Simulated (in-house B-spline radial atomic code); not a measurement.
# Pu⁵⁹⁺: excited configurations

Aim: the energies of several excited configurations of Pu⁵⁹⁺ above a reference configuration, each from its own self-consistent run.

The numbers are computed with in-house B-spline radial atomic code version 1 (Dirac-Hartree-Fock, average of configuration, Fermi nucleus, basis-set limit), except any that are marked as measured or tabulated.

### 1 The system

```
element       : plutonium (Z = 94)
charge        : +59
electrons     : 35
configuration : [Ar] 3d10 4s2 4p5
Hamiltonian   : Dirac-Coulomb
nucleus       : Fermi, rms radius 5.895 fm
```

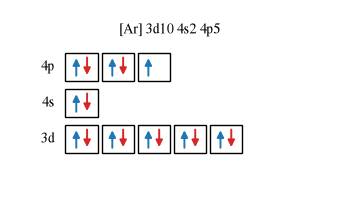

Occupation of the outer shells (arrows by Hund's rule).

The boxes draw the filling by Hund's rule, which heavy ions in jj coupling don't follow; these runs average over all states of the configuration.

Input settings:

```ini
Z = 94
electrons = 35.0
configuration = [Ar] 3d10 4s2 4p5
hamiltonian = dirac
method = hf
spin_polarised = False
nucleus = fermi
rms_radius = 5.8948
mass_number = 244
atomic_mass = 244.064204401
speed_of_light = 137.035999084
```

This reference run was done before. Its total energy is -26825.289394 hartree, and its levels are (the highest eight at most):

```tsv
orbital	occupation	energy (eV)	<r> (bohr)
3s1/2	2	-9291.37	0.1402
3p1/2	2	-8923.09	0.1315
3p3/2	4	-7884.93	0.1490
3d3/2	4	-7323.69	0.1282
3d5/2	6	-7114.96	0.1334
4s1/2	2	-4439.50	0.2810
4p1/2	1.66667	-4268.13	0.2759
4p3/2	3.33333	-3919.18	0.3009
```

### 2 Configuration [Ar] 3d9 4s2 4p5 8f1

The settings differ from step 1 so:

```diff
@@ -2,3 +2,3 @@
 electrons = 35.0
-configuration = [Ar] 3d10 4s2 4p5
+configuration = [Ar] 3d9 4s2 4p5 8f1
 hamiltonian = dirac
```

Results of the run (chosen fields of its result record, rounded):

```text
{
  "status": "converged",
  "iterations": 8,
  "energy [hartree]": {"total": -26590.3254512, "kinetic": 33555.3459593, "nuclear": -64266.5356076, "coulomb": 4456.47997295, "exact_exchange": -335.615775812},
  "breit [hartree]": {"gaunt": 42.98028, "retardation": -4.37868, "frequency_dependence": -1.115822},
  "qed [hartree]": {"self_energy": 37.24995, "uehling": -9.599816, "wichmann_kroll": 0.5238922},
  "total_with_corrections [hartree]": -26524.6294248,
  "orbitals [hartree, bohr; first row names the columns]": [
    ["name", "occ", "eps", "<r>"],
    ["1s1/2", 2.0, -4643.081, 0.013227],
    ["2s1/2", 2.0, -989.14487, 0.054573],
    ["2p1/2", 2.0, -958.63808, 0.044108],
    ["2p3/2", 4.0, -801.37208, 0.054503],
    ["3s1/2", 2.0, -346.38072, 0.13971],
    ["3p1/2", 2.0, -332.95719, 0.13104],
    ["3p3/2", 4.0, -294.4753, 0.14831],
    ["3d3/2", 3.6, -274.50576, 0.12749],
    ["3d5/2", 5.4, -266.74126, 0.13257],
    ["4s1/2", 2.0, -166.0625, 0.27907],
    ["4p1/2", 1.6667, -159.82693, 0.27368],
    ["4p3/2", 3.3333, -146.76113, 0.2984],
    ["8f5/2", 0.42857, -29.392961, 1.4301],
    ["8f7/2", 0.57143, -29.295825, 1.4354]
  ],
  "sum_r [bohr^k]": {"-1": 683.8646, "1": 6.193416, "2": 3.361636},
  "energy_minus_base [hartree]": 234.963943,
  "energy_minus_base_with_corrections [hartree]": 234.656647
}
```

It took 0.63 s on 1 thread, shared host.

energy_minus_base is the energy less that of the reference run.

### 3 [Ar] 3d10 4s1 4p5 8f1

The settings differ from step 2 so:

```diff
@@ -2,3 +2,3 @@
 electrons = 35.0
-configuration = [Ar] 3d9 4s2 4p5 8f1
+configuration = [Ar] 3d10 4s1 4p5 8f1
 hamiltonian = dirac
```

Main fields:

```text
{
  "status": "converged",
  "iterations": 8,
  "energy [hartree]": {"total": -26691.4443404, "kinetic": 33610.7884946, "nuclear": -64501.9187823, "coulomb": 4540.79033744, "exact_exchange": -341.104390099},
  "breit [hartree]": {"gaunt": 43.1478, "retardation": -4.400708, "frequency_dependence": -1.119143},
  "qed [hartree]": {"self_energy": 37.0445, "uehling": -9.545367, "wichmann_kroll": 0.5210857},
  "total_with_corrections [hartree]": -26625.7601216,
  "orbitals [hartree, bohr; first row names the columns]": [
    ["name", "occ", "eps", "<r>"],
    ["1s1/2", 2.0, -4639.7729, 0.013226],
    ["2s1/2", 2.0, -985.58578, 0.054596],
    ["2p1/2", 2.0, -955.14502, 0.044121],
    ["2p3/2", 4.0, -797.91542, 0.054532],
    ["3s1/2", 2.0, -344.1397, 0.1402],
    ["3p1/2", 2.0, -330.74571, 0.13143],
    ["3p3/2", 4.0, -292.51455, 0.14878],
    ["3d3/2", 4.0, -271.99998, 0.12805],
    ["3d5/2", 6.0, -264.30579, 0.13318],
    ["4s1/2", 1.0, -165.39976, 0.27998],
    ["4p1/2", 1.6667, -158.77161, 0.27489],
    ["4p3/2", 3.3333, -145.83837, 0.29984],
    ["8f5/2", 0.42857, -29.333396, 1.4331],
    ["8f7/2", 0.57143, -29.237601, 1.4383]
  ],
  "sum_r [bohr^k]": {"-1": 686.3676, "1": 6.065358, "2": 3.311411},
  "energy_minus_base [hartree]": 133.845053,
  "energy_minus_base_with_corrections [hartree]": 133.525951
}
```

It took 0.63 s on 1 thread, shared host.

### 4 Configuration [Ar] 3d10 4s2 4p4 4f1

The settings differ from step 3 so:

```diff
@@ -2,3 +2,3 @@
 electrons = 35.0
-configuration = [Ar] 3d10 4s1 4p5 8f1
+configuration = [Ar] 3d10 4s2 4p4 4f1
 hamiltonian = dirac
```

Main fields:

```text
{
  "status": "converged",
  "iterations": 8,
  "energy [hartree]": {"total": -26799.4783651, "kinetic": 33744.3201158, "nuclear": -64842.7492331, "coulomb": 4643.20477327, "exact_exchange": -344.254020979},
  "breit [hartree]": {"gaunt": 43.153, "retardation": -4.400255, "frequency_dependence": -1.105309},
  "qed [hartree]": {"self_energy": 37.19971, "uehling": -9.591116, "wichmann_kroll": 0.5233693},
  "total_with_corrections [hartree]": -26733.6627887,
  "orbitals [hartree, bohr; first row names the columns]": [
    ["name", "occ", "eps", "<r>"],
    ["1s1/2", 2.0, -4636.6867, 0.013226],
    ["2s1/2", 2.0, -982.4894, 0.054588],
    ["2p1/2", 2.0, -951.97842, 0.044121],
    ["2p3/2", 4.0, -794.73889, 0.054532],
    ["3s1/2", 2.0, -341.17268, 0.14017],
    ["3p1/2", 2.0, -327.64033, 0.13153],
    ["3p3/2", 4.0, -289.48182, 0.14897],
    ["3d3/2", 4.0, -268.92288, 0.1282],
    ["3d5/2", 6.0, -261.24339, 0.13335],
    ["4s1/2", 2.0, -162.75037, 0.28122],
    ["4p1/2", 1.3333, -156.66178, 0.27602],
    ["4p3/2", 2.6667, -143.87932, 0.30108],
    ["4f5/2", 0.42857, -122.94417, 0.26321],
    ["4f7/2", 0.57143, -122.16096, 0.26613]
  ],
  "sum_r [bohr^k]": {"-1": 689.9944, "1": 4.892442, "2": 1.063182},
  "energy_minus_base [hartree]": 25.8110288,
  "energy_minus_base_with_corrections [hartree]": 25.6232835
}
```

Run time: 0.55 s. Hardware: 1 thread, shared host.

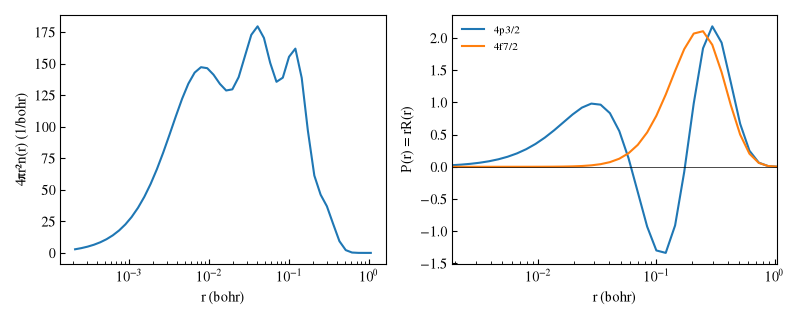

Radial density (left) and the radial functions of 4p3/2, 4f7/2 (right).

Clear maxima of the radial density (full grid of the record): 0.0080, 0.041, 0.12 bohr.

X-ray form factor of the spherical density:

```tsv
sinθ/λ (1/Å)	f (electrons)
0	35.000
0.1	34.922
0.2	34.689
0.3	34.308
0.4	33.787
0.6	32.377
0.8	30.584
1	28.549
1.4	24.292
1.8	20.415
2.5	15.272
4	8.770
6	5.303
```

### 5 Run with [Ar] 3d9 4s2 4p5 8s1

The settings differ from step 4 so:

```diff
@@ -2,3 +2,3 @@
 electrons = 35.0
-configuration = [Ar] 3d10 4s2 4p4 4f1
+configuration = [Ar] 3d9 4s2 4p5 8s1
 hamiltonian = dirac
```

Main fields:

```text
{
  "status": "converged",
  "iterations": 8,
  "energy [hartree]": {"total": -26594.3529232, "kinetic": 33563.7193615, "nuclear": -64279.7661139, "coulomb": 4457.34104272, "exact_exchange": -335.647213632},
  "breit [hartree]": {"gaunt": 42.99524, "retardation": -4.38034, "frequency_dependence": -1.115589},
  "qed [hartree]": {"self_energy": 37.26759, "uehling": -9.604407, "wichmann_kroll": 0.5241274},
  "total_with_corrections [hartree]": -26528.6300667,
  "orbitals [hartree, bohr; first row names the columns]": [
    ["name", "occ", "eps", "<r>"],
    ["1s1/2", 2.0, -4643.0059, 0.013227],
    ["2s1/2", 2.0, -989.11657, 0.054573],
    ["2p1/2", 2.0, -958.59648, 0.044109],
    ["2p3/2", 4.0, -801.33857, 0.054504],
    ["3s1/2", 2.0, -346.37145, 0.1397],
    ["3p1/2", 2.0, -332.94172, 0.13104],
    ["3p3/2", 4.0, -294.45984, 0.14831],
    ["3d3/2", 3.6, -274.48924, 0.12749],
    ["3d5/2", 5.4, -266.7252, 0.13257],
    ["4s1/2", 2.0, -166.04586, 0.27904],
    ["4p1/2", 1.6667, -159.80513, 0.27367],
    ["4p3/2", 3.3333, -146.73758, 0.29838],
    ["8s1/2", 1.0, -33.364884, 1.3497]
  ],
  "sum_r [bohr^k]": {"-1": 684.0054, "1": 6.10984, "2": 3.076884},
  "energy_minus_base [hartree]": 230.936471,
  "energy_minus_base_with_corrections [hartree]": 230.656005
}
```

Run time: 0.94 s. Hardware: 1 thread, shared host.

### 6 Configuration [Ar] 3d10 4s1 4p5 6g1

The settings differ from step 5 so:

```diff
@@ -2,3 +2,3 @@
 electrons = 35.0
-configuration = [Ar] 3d9 4s2 4p5 8s1
+configuration = [Ar] 3d10 4s1 4p5 6g1
 hamiltonian = dirac
```

Main fields:

```text
{
  "status": "converged",
  "iterations": 8,
  "energy [hartree]": {"total": -26713.1237257, "kinetic": 33632.3897877, "nuclear": -64570.3376259, "coulomb": 4565.93900631, "exact_exchange": -341.114893753},
  "breit [hartree]": {"gaunt": 43.14376, "retardation": -4.399757, "frequency_dependence": -1.119088},
  "qed [hartree]": {"self_energy": 37.04432, "uehling": -9.545345, "wichmann_kroll": 0.5210844},
  "total_with_corrections [hartree]": -26647.4426442,
  "orbitals [hartree, bohr; first row names the columns]": [
    ["name", "occ", "eps", "<r>"],
    ["1s1/2", 2.0, -4639.0443, 0.013226],
    ["2s1/2", 2.0, -984.85423, 0.054596],
    ["2p1/2", 2.0, -954.41438, 0.044121],
    ["2p3/2", 4.0, -797.1836, 0.054532],
    ["3s1/2", 2.0, -343.3863, 0.1402],
    ["3p1/2", 2.0, -329.99435, 0.13142],
    ["3p3/2", 4.0, -291.76001, 0.14878],
    ["3d3/2", 4.0, -271.25023, 0.12805],
    ["3d5/2", 6.0, -263.55504, 0.13317],
    ["4s1/2", 1.0, -164.67659, 0.28008],
    ["4p1/2", 1.6667, -158.04768, 0.275],
    ["4p3/2", 3.3333, -145.12768, 0.29998],
    ["6g7/2", 0.44444, -51.012467, 0.71191],
    ["6g9/2", 0.55556, -50.915332, 0.7139]
  ],
  "sum_r [bohr^k]": {"-1": 687.0954, "1": 5.34299, "2": 1.561377},
  "energy_minus_base [hartree]": 112.165668,
  "energy_minus_base_with_corrections [hartree]": 111.843428
}
```

It took 0.65 s on 1 thread, shared host.

### 7 Energies above the reference

| net move | configuration | energy above the reference (eV) | with Breit, QED, recoil (eV) | largest <r> (bohr) |
| --- | --- | --- | --- | --- |
| 4p → 4f | [Ar] 3d10 4s2 4p4 4f1 | 702.35 | 697.25 | 0.301 |
| 4s → 6g | [Ar] 3d10 4s1 4p5 6g1 | 3052.18 | 3043.41 | 0.714 |
| 4s → 8f | [Ar] 3d10 4s1 4p5 8f1 | 3642.11 | 3633.43 | 1.44 |
| 3d → 8s | [Ar] 3d9 4s2 4p5 8s1 | 6284.10 | 6276.47 | 1.35 |
| 3d → 8f | [Ar] 3d9 4s2 4p5 8f1 | 6393.69 | 6385.33 | 1.44 |

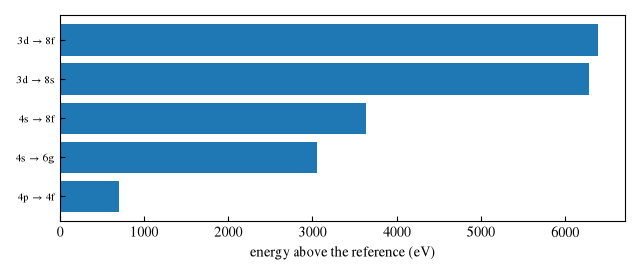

The configurations in order of energy, labelled by the net move of electrons.

Quantum defects of the promoted electron, δ = n − ζ/√(−2ε) with ζ = 60 and ε its orbital energy in hartree:

| promotion | δ |
| --- | --- |
| 4s → 6g | 0.057 |
| 4s → 8f | 0.159 |
| 3d → 8s | 0.655 |
| 3d → 8f | 0.167 |

The energies run from 702.35 eV (4p → 4f) to 6393.69 eV (3d → 8f). Koopmans' estimate of the ionisation threshold is 3919.18 eV; 2 configurations exceed it by over 2 % and could autoionise. Of those tabulated, the defect is largest for 8s (0.66) and least for 6g (0.06). These are averages over configurations, without correlation, not spectroscopic levels.
